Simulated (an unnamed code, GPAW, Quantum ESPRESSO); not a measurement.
# Angle-resolved view of monolayer H-TaSe2, part 5 of 9

How far below the vacuum do the levels of monolayer H-TaSe2 lie, and where along the normal do they sit? The plain 1×1 cell leaves out the charge-density wave that the real sheet forms. Spin–orbit coupling is left out of the bands unless a step names it.

What experiments report for this system:
- Band energy, upper non-dispersive band, below Fermi level: 0.3 eV (ARPES; MBE-grown monolayer on bilayer graphene; 10 K; Weak non-dispersive state, seen in the graphene K-point spectrum and overlapping graphene pi bands; charge density wave phase). “Controlling structure and interfacial interaction of monolayer TaSe2 on bilayer graphene”, 2024, pmc:11018566.
- Band energy, first non-dispersive CDW state, below Fermi level: 0.3 eV (ARPES; MBE monolayer on bilayer graphene; Weak non-dispersive feature seen near graphene K point, overlapping graphene pi bands; charge-density-wave phase on a substrate.). “Controlling structure and interfacial interaction of monolayer TaSe2 on bilayer graphene”, 2024, arxiv:2407.19207.

unnamed code, Quantum ESPRESSO 7.5 and GPAW 26.7.0; DFT, PBEsol, plane-wave PAW, default files, scalar-relativistic (the session's first sound run).

So far, work function, upper face (eV): step 3 (relaxing the atoms, PBEsol) 5.38; step 4 (layer-resolved bands, DOS and potential, PBEsol) 5.42; step 6 (Quantum ESPRESSO: planar potential) 5.42.

### Step 7. Projected DOS and spectra

Level of this step: DFT, PBEsol, plane waves, ultrasoft GBRV pseudopotentials, scalar-relativistic (Quantum ESPRESSO).

projwfc.x splits the states by atom and shell, which the spectra need, since each shell has its own cross section.

Input file projwfc.in:

```
&projwfc
  prefix = 'pes'
  outdir = './tmp'
  filpdos = 'pes'
  ngauss = 0
  degauss = 0.00882
  DeltaE = 0.05
  Emin = -30.13
  Emax = 11.87
/
```

The run is started by

```
$ OMP_NUM_THREADS=1 mpirun -n 8 projwfc.x -in projwfc.in > projwfc.out
```

The log of the run:

```text
[banner, memory and clock lines left out]
Program PROJWFC v.7.5 starts

          URL

     ./tmp/pes.save/

     IMPORTANT: XC functional enforced from input :
     Exchange-correlation= PBESOL
                           (   1   4  10   8   0   0   0)
     Any further DFT definition will be discarded
     Please, verify this is what you really want

     negative rho (up, down):  4.775E-02 4.775E-02

     Gaussian broadening (read from input): ngauss,degauss=   0    0.008820

     Calling projwave ....
     one sub-group per band group will be used

     linear algebra parallelized on   4 procs

  Problem Sizes
  natomwfc =           21
  nx       =           11
  nbnd     =           21
  nkstot   =          148
  npwx     =          705
  nkb      =           61

     Atomic states used for projection
     (read from pseudopotential files):

     state #   1: atom   1 (Se ), wfc  1 (l=0 m= 1)
     state #   2: atom   1 (Se ), wfc  2 (l=1 m= 1)
     state #   3: atom   1 (Se ), wfc  2 (l=1 m= 2)
     state #   4: atom   1 (Se ), wfc  2 (l=1 m= 3)
     state #   5: atom   2 (Ta ), wfc  1 (l=0 m= 1)
     state #   6: atom   2 (Ta ), wfc  2 (l=1 m= 1)
     state #   7: atom   2 (Ta ), wfc  2 (l=1 m= 2)
     state #   8: atom   2 (Ta ), wfc  2 (l=1 m= 3)
     state #   9: atom   2 (Ta ), wfc  3 (l=2 m= 1)
     state #  10: atom   2 (Ta ), wfc  3 (l=2 m= 2)
     state #  11: atom   2 (Ta ), wfc  3 (l=2 m= 3)
     state #  12: atom   2 (Ta ), wfc  3 (l=2 m= 4)
     state #  13: atom   2 (Ta ), wfc  3 (l=2 m= 5)
     state #  14: atom   2 (Ta ), wfc  4 (l=0 m= 1)
     state #  15: atom   2 (Ta ), wfc  5 (l=1 m= 1)
     state #  16: atom   2 (Ta ), wfc  5 (l=1 m= 2)
     state #  17: atom   2 (Ta ), wfc  5 (l=1 m= 3)
     state #  18: atom   3 (Se ), wfc  1 (l=0 m= 1)
     state #  19: atom   3 (Se ), wfc  2 (l=1 m= 1)
     state #  20: atom   3 (Se ), wfc  2 (l=1 m= 2)
     state #  21: atom   3 (Se ), wfc  2 (l=1 m= 3)

 k =   0.0000000000  0.0000000000  0.0000000000
==== e(   1) =   -68.05324 eV ====
     psi = 0.975*[#   5]+0.008*[#   2]+0.008*[#  19]+0.005*[#  14]+0.002*[#   9]
          +0.001*[#   1]+0.001*[#  18]
    |psi|^2 = 1.000
==== e(   2) =   -34.55845 eV ====
     psi = 0.979*[#   6]+0.008*[#  15]+0.004*[#   2]+0.004*[#  19]+0.003*[#   1]
          +0.003*[#  18]
    |psi|^2 = 1.000
==== e(   3) =   -34.44686 eV ====
     psi = 0.738*[#   7]+0.243*[#   8]+0.012*[#  16]+0.004*[#  17]
    |psi|^2 = 1.000
==== e(   4) =   -34.44628 eV ====
     psi = 0.738*[#   8]+0.243*[#   7]+0.013*[#  17]+0.004*[#  16]
    |psi|^2 = 1.000
==== e(   5) =   -14.32623 eV ====
     psi = 0.371*[#  14]+0.302*[#   1]+0.302*[#  18]+0.009*[#   5]+0.007*[#   2]
          +0.007*[#  19]+0.001*[#   9]
    |psi|^2 = 0.999
==== e(   6) =   -13.07468 eV ====
     psi = 0.396*[#  15]+0.294*[#   1]+0.294*[#  18]+0.014*[#   6]
    |psi|^2 = 0.999
==== e(   7) =    -5.74423 eV ====
     psi = 0.268*[#   9]+0.267*[#   2]+0.267*[#  19]+0.072*[#  14]+0.050*[#   1]
          +0.050*[#  18]+0.015*[#   5]
    |psi|^2 = 0.989
==== e(   8) =    -1.95419 eV ====
     psi = 0.457*[#  13]+0.157*[#  12]+0.142*[#   3]+0.142*[#  20]+0.046*[#   4]
          +0.046*[#  21]+0.003*[#  16]+0.001*[#  17]
    |psi|^2 = 0.994
==== e(   9) =    -1.95017 eV ====
     psi = 0.456*[#  12]+0.157*[#  13]+0.142*[#   4]+0.142*[#  21]+0.047*[#   3]
          +0.047*[#  20]+0.003*[#  17]+0.001*[#  16]
    |psi|^2 = 0.994
==== e(  10) =    -1.81300 eV ====
     psi = 0.490*[#   2]+0.490*[#  19]+0.007*[#  15]+0.007*[#   6]
    |psi|^2 = 0.994
==== e(  11) =    -0.83248 eV ====
     psi = 0.356*[#  10]+0.195*[#   3]+0.195*[#  20]+0.117*[#  11]+0.064*[#   4]
          +0.064*[#  21]
    |psi|^2 = 0.992
==== e(  12) =    -0.82344 eV ====
     psi = 0.356*[#  11]+0.195*[#   4]+0.195*[#  21]+0.117*[#  10]+0.064*[#   3]
          +0.064*[#  20]
    |psi|^2 = 0.992
==== e(  13) =     0.47679 eV ====
     psi = 0.655*[#   9]+0.147*[#   2]+0.147*[#  19]+0.007*[#   1]+0.007*[#  18]

    |psi|^2 = 0.962
==== e(  14) =     3.30283 eV ====
     psi = 0.379*[#  11]+0.175*[#   4]+0.175*[#  21]+0.124*[#  10]+0.058*[#   3]
          +0.058*[#  20]
    |psi|^2 = 0.969
==== e(  15) =     3.30691 eV ====
     psi = 0.379*[#  10]+0.175*[#   3]+0.175*[#  20]+0.124*[#  11]+0.058*[#   4]
          +0.058*[#  21]
    |psi|^2 = 0.969
==== e(  16) =     3.40297 eV ====
     psi = 0.277*[#  13]+0.223*[#   3]+0.223*[#  20]+0.095*[#  12]+0.073*[#   4]
          +0.073*[#  21]+0.019*[#  16]+0.006*[#  17]
    |psi|^2 = 0.989
[...]
psi = 0.277*[#  12]+0.223*[#   4]+0.223*[#  21]+0.095*[#  13]+0.073*[#   3]
          +0.073*[#  20]+0.019*[#  17]+0.006*[#  16]
[...]
psi = 0.382*[#  14]+0.098*[#   1]+0.098*[#  18]+0.044*[#   2]+0.044*[#  19]
          +0.034*[#   9]
[...]
psi = 0.104*[#  14]+0.024*[#   1]+0.024*[#  18]+0.014*[#   2]+0.014*[#  19]

[...]
psi = 0.070*[#  15]+0.022*[#   1]+0.022*[#  18]
[...]
psi = 0.014*[#  14]+0.013*[#   9]+0.002*[#   1]+0.002*[#   2]+0.002*[#  18]
          +0.002*[#  19]
[...]
k =   0.0002914201  0.0962487430  0.0000000000
[...]
+0.002*[#  14]
[...]
+0.003*[#  18]
[...]
psi = 0.983*[#   8]+0.010*[#  17]+0.003*[#  14]
[...]
psi = 0.980*[#   7]+0.017*[#  16]+0.001*[#   3]+0.001*[#  20]
[...]
+0.006*[#   2]+0.006*[#  19]+0.002*[#   4]+0.002*[#  21]+0.002*[#  12]
          +0.001*[#   9]
[...]
+0.050*[#  18]+0.014*[#   5]+0.003*[#  17]+0.002*[#  12]+0.001*[#   8]

[...]
+0.008*[#  18]+0.005*[#  17]+0.002*[#   9]
[...]
+0.014*[#  15]+0.004*[#   6]
[...]
psi = 0.586*[#  13]+0.199*[#   3]+0.199*[#  20]+0.010*[#  16]
[...]
psi = 0.472*[#  10]+0.260*[#   3]+0.260*[#  20]
[...]
+0.005*[#  15]+0.003*[#   6]+0.001*[#   1]+0.001*[#  18]
[...]
+0.007*[#   1]+0.007*[#  18]+0.005*[#   4]+0.005*[#  21]
[...]
+0.021*[#  19]+0.014*[#   1]+0.014*[#  18]+0.008*[#   9]+0.002*[#  17]

[...]
+0.019*[#  15]+0.005*[#   2]+0.005*[#  19]
[...]
psi = 0.397*[#  13]+0.283*[#   3]+0.283*[#  20]+0.024*[#  16]
[...]
psi = 0.506*[#  10]+0.233*[#   3]+0.233*[#  20]
[...]
+0.033*[#   4]+0.033*[#  21]+0.018*[#   2]+0.018*[#  19]+0.008*[#  12]

[...]
+0.003*[#   9]+0.003*[#  19]
[...]
+0.035*[#  19]+0.011*[#   1]+0.011*[#  18]+0.004*[#   6]
[...]
psi = 0.466*[#  10]+0.265*[#   3]+0.265*[#  20]
[...]
+0.018*[#   1]+0.018*[#  18]+0.009*[#  15]+0.006*[#   6]
[...]
psi = 0.771*[#  13]+0.104*[#   3]+0.104*[#  20]+0.004*[#  16]
[...]
psi = 0.516*[#  10]+0.233*[#   3]+0.233*[#  20]
[...]
k =   0.0014571004  0.4812437149  0.0000000000
[...]
psi = 0.980*[#   6]+0.007*[#   4]+0.007*[#  21]+0.003*[#  15]
[...]
psi = 0.980*[#   7]+0.013*[#  16]+0.003*[#   3]+0.003*[#  20]
[...]
+0.017*[#  19]+0.012*[#   1]+0.012*[#  18]+0.006*[#   6]
[...]
psi = 0.465*[#  10]+0.265*[#   3]+0.265*[#  20]
[...]
+0.020*[#   1]+0.020*[#  18]+0.009*[#  15]+0.004*[#   6]
[...]
psi = 0.904*[#  13]+0.042*[#   3]+0.042*[#  20]+0.003*[#  16]
[...]
psi = 0.514*[#  10]+0.232*[#   3]+0.232*[#  20]
[...]
psi = 0.027*[#  15]+0.006*[#   4]+0.006*[#  21]+0.001*[#  11]
[...]
k =  -0.0017485205 -0.5774924578  0.0000000000
[...]
psi = 0.980*[#   6]+0.007*[#   4]+0.007*[#  21]+0.004*[#  15]
[...]
psi = 0.980*[#   7]+0.013*[#  16]+0.004*[#   3]+0.004*[#  20]
[...]
psi = 0.400*[#   1]+0.400*[#  18]+0.176*[#  11]+0.021*[#  15]
[...]
+0.013*[#  19]+0.012*[#   1]+0.012*[#  18]+0.007*[#   6]
[...]
psi = 0.465*[#  10]+0.266*[#   3]+0.266*[#  20]
[...]
+0.021*[#   1]+0.021*[#  18]+0.008*[#  15]+0.003*[#   6]
[...]
psi = 0.956*[#  13]+0.018*[#   3]+0.018*[#  20]+0.002*[#  16]
[...]
+0.003*[#   2]+0.003*[#  19]+0.003*[#   1]+0.003*[#  18]
[...]
psi = 0.512*[#  10]+0.232*[#   3]+0.232*[#  20]
[...]
+0.049*[#  12]+0.033*[#  14]+0.003*[#   4]+0.003*[#  21]
[...]
+0.012*[#  21]+0.003*[#   1]+0.003*[#  18]+0.001*[#   6]
[...]
k =   0.0831871317 -0.0484128760  0.0000000000
[...]
+0.050*[#  18]+0.014*[#   5]+0.002*[#  16]+0.001*[#  13]
[...]
k =   0.0834785518  0.0478358670  0.0000000000
[...]
k =   0.0837699719  0.1440846100  0.0000000000
[...]
psi = 0.726*[#   7]+0.254*[#   8]+0.012*[#  16]+0.004*[#  17]
[...]
k =   0.0840613920  0.2403333529  0.0000000000
[...]
k =   0.0843528121  0.3365820959  0.0000000000
[...]
k =   0.0846442322  0.4328308389  0.0000000000
[...]
k =   0.0814386112 -0.6259053338  0.0000000000
[...]
psi = 0.979*[#   6]+0.007*[#   4]+0.007*[#  21]+0.004*[#  15]
[...]
k =   0.0817300313 -0.5296565908  0.0000000000
[...]
psi = 0.979*[#   6]+0.007*[#   4]+0.007*[#  21]+0.004*[#  15]
[...]
k =   0.0820214514 -0.4334078479  0.0000000000
[...]
k =   0.0823128715 -0.3371591049  0.0000000000
[...]
k =   0.0826042916 -0.2409103619  0.0000000000
[...]
k =   0.0828957116 -0.1446616190  0.0000000000
[...]
k =   0.1663742635 -0.0968257520  0.0000000000
[...]
k =   0.1666656836 -0.0005770090  0.0000000000
[...]
psi = 0.979*[#   8]+0.016*[#  17]+0.001*[#   4]+0.001*[#  21]
[...]
[... cut ...]
[...]
k =   0.4162270788 -0.1458156369  0.0000000000
[...]
k =   0.4165184989 -0.0495668940  0.0000000000
[...]
+0.002*[#   2]+0.002*[#  19]+0.001*[#   4]
[...]
+0.002*[#  21]+0.001*[#   3]+0.001*[#  20]
[...]
+0.001*[#   4]+0.001*[#  15]+0.001*[#  21]
[...]
+0.005*[#  20]+0.003*[#   2]+0.003*[#  19]+0.003*[#   9]
[...]
+0.004*[#   3]+0.004*[#  20]+0.003*[#   6]
[...]
+0.003*[#  17]+0.001*[#   8]
[...]
+0.007*[#  19]+0.003*[#   6]
[...]
+0.011*[#  10]+0.006*[#   6]
[...]
+0.007*[#  14]+0.003*[#   1]+0.003*[#  18]+0.003*[#  17]
[...]
+0.004*[#  21]+0.003*[#   1]+0.003*[#  18]+0.002*[#  17]
[...]
+0.001*[#   2]+0.001*[#  19]
[...]
+0.003*[#   3]+0.003*[#  20]+0.001*[#   4]+0.001*[#  21]
[...]
+0.003*[#   5]
[...]
k =   0.4168099190  0.0466818490  0.0000000000
[...]
+0.002*[#   2]+0.002*[#  19]+0.001*[#   4]
[...]
+0.002*[#  21]+0.001*[#   3]+0.001*[#  20]
[...]
+0.001*[#  15]+0.001*[#   4]+0.001*[#  21]
[...]
+0.005*[#  20]+0.003*[#   2]+0.003*[#  19]+0.003*[#   9]
[...]
+0.004*[#   3]+0.004*[#  20]+0.003*[#   6]
[...]
+0.003*[#   8]
[...]
+0.002*[#  17]+0.001*[#   8]
[...]
+0.007*[#  19]+0.003*[#   6]
[...]
+0.005*[#  18]
[...]
+0.001*[#  18]
[...]
+0.011*[#  10]+0.006*[#   6]
[...]
+0.007*[#  14]+0.003*[#   1]+0.003*[#  18]+0.003*[#  17]
[...]
+0.071*[#   2]+0.071*[#  19]+0.010*[#  14]+0.004*[#  16]+0.004*[#   4]
          +0.004*[#  21]+0.003*[#   1]+0.003*[#  18]+0.002*[#  17]
    |psi|^2 = 0.943
==== e(  15) =     3.42716 eV ====
     psi = 0.530*[#  12]+0.275*[#   9]+0.044*[#   4]+0.044*[#  21]+0.040*[#  14]
          +0.009*[#  16]+0.008*[#   3]+0.008*[#  20]+0.006*[#   2]+0.006*[#  19]
          +0.006*[#  13]
    |psi|^2 = 0.977
==== e(  16) =     3.55055 eV ====
     psi = 0.545*[#  11]+0.047*[#  10]+0.041*[#   3]+0.041*[#  20]+0.041*[#   4]
          +0.041*[#  21]+0.040*[#   2]+0.040*[#  19]+0.034*[#   1]+0.034*[#  18]
          +0.023*[#  15]
    |psi|^2 = 0.927
==== e(  17) =     4.98113 eV ====
     psi = 0.457*[#  10]+0.135*[#   4]+0.135*[#  21]+0.062*[#   2]+0.062*[#  19]
          +0.028*[#  11]+0.025*[#   1]+0.025*[#  18]+0.008*[#   3]+0.008*[#  20]
          +0.001*[#  15]
    |psi|^2 = 0.946
==== e(  18) =     6.68244 eV ====
     psi = 0.120*[#  14]+0.113*[#  16]+0.043*[#  17]+0.013*[#  13]+0.011*[#   5]
          +0.011*[#   9]+0.007*[#   1]+0.007*[#  18]+0.007*[#   4]+0.007*[#  21]
          +0.001*[#   2]+0.001*[#  19]
    |psi|^2 = 0.346
==== e(  19) =     6.97955 eV ====
     psi = 0.340*[#  14]+0.046*[#   3]+0.046*[#  20]+0.041*[#   2]+0.041*[#  19]
          +0.033*[#  13]+0.022*[#  17]+0.019*[#   4]+0.019*[#  21]+0.018*[#   1]
          +0.018*[#  18]+0.017*[#   9]+0.011*[#  16]+0.007*[#   5]+0.005*[#  12]

    |psi|^2 = 0.684
==== e(  20) =     7.13628 eV ====
     psi = 0.084*[#  15]+0.014*[#  10]+0.009*[#  11]+0.004*[#   2]+0.004*[#  19]
          +0.003*[#   3]+0.003*[#  20]+0.001*[#   4]+0.001*[#  21]
    |psi|^2 = 0.126
==== e(  21) =     7.63417 eV ====
     psi = 0.129*[#  16]+0.023*[#   1]+0.023*[#  18]+0.016*[#   9]+0.014*[#   2]
          +0.014*[#  19]+0.010*[#   3]+0.010*[#  20]+0.005*[#  17]+0.003*[#  13]
          +0.003*[#   5]
    |psi|^2 = 0.250

 k =   0.4171013390  0.1429305920  0.0000000000
==== e(   1) =   -68.04371 eV ====
     psi = 0.953*[#   5]+0.024*[#  16]+0.008*[#  14]+0.003*[#   3]+0.003*[#  20]
          +0.002*[#  13]+0.001*[#   2]+0.001*[#  19]+0.001*[#
```

This step gave:

* share of occupied states in no projected shell: 0.0056 of the occupied states in the window
* DOS at the Fermi level: 2.593 states/eV/cell

This run's widths, added to any smearing of the DOS itself: Gaussian 0.2 eV, Lorentzian 0.05 eV plus 0.08 an eV of depth. The intensity by binding energy, zero at the Fermi level; values in % of the maximum within 13 eV:

```
binding energy (eV)  21.2 eV  40.8 eV  1486.7 eV  2984.3 eV  5950 eV
                 -1     1.07     1.32       1.21       1.28     1.21
                  0     34.9     65.6       38.2       41.6     36.8
                  1     51.3     43.9       49.7       48.6     41.6
                  2     49.1     58.1       49.7       50.6     44.1
                  3     43.5     47.2       44.6       45.4     40.5
                  4     46.8     49.8       51.2       53.2     50.1
                  5     35.3     38.6       38.3       40.0     37.8
                  6     6.78     7.22       7.73       8.17     8.01
                  7     1.56     1.92       2.31       2.59     2.82
                  8    0.766     1.20       1.78       2.14     2.58
                  9    0.469     1.12       2.08       2.65     3.43
                 10    0.320     1.55       3.42       4.51     6.07
                 11    0.234     3.62       8.66       11.6     15.9
                 12        -     16.8       40.9       55.0     75.5
                 13        -     12.7       36.1       48.9     68.2
                 14        -     4.03       13.2       18.0     25.3
                 15        -     1.42       4.26       5.78     8.09
```

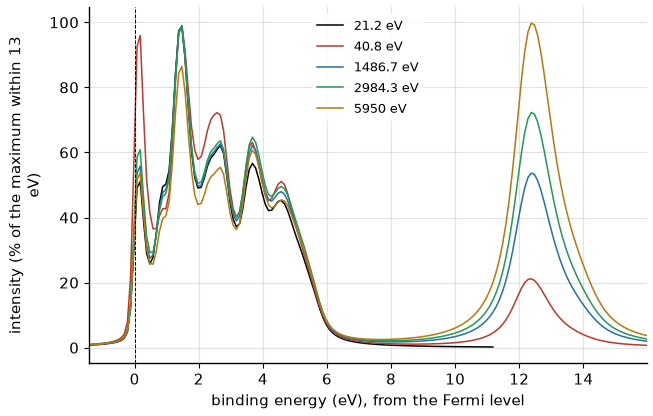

Intensity against binding energy.

Spectra as before, but with a recipe of its own (widths, and in some runs the light), which changes peak heights and what is resolved: Gaussian 0.2 eV, Lorentzian 0.05 eV plus 0.08 times the binding energy, linear light, analyser at 0°, emission 0° from the normal, Fermi edge at 300 K; some photon energies differ too.

(Part 5 of 9 ends here.)

[Logs are printed without paths, hosts, clocks, repeated set-up lines and the standing remarks that a program may print on its own settings, such as how far it seeks lower states.]

[Hosts, paths, dates, database ids (printed as entryN), source tags and the programs' standing remarks are cut or masked in the printed files.]

[Maps of the electrostatic potential energy from the unnamed code leave out the sawtooth potential of an applied field or a dipole correction, so their vacuum need not be flat; work functions include it.]
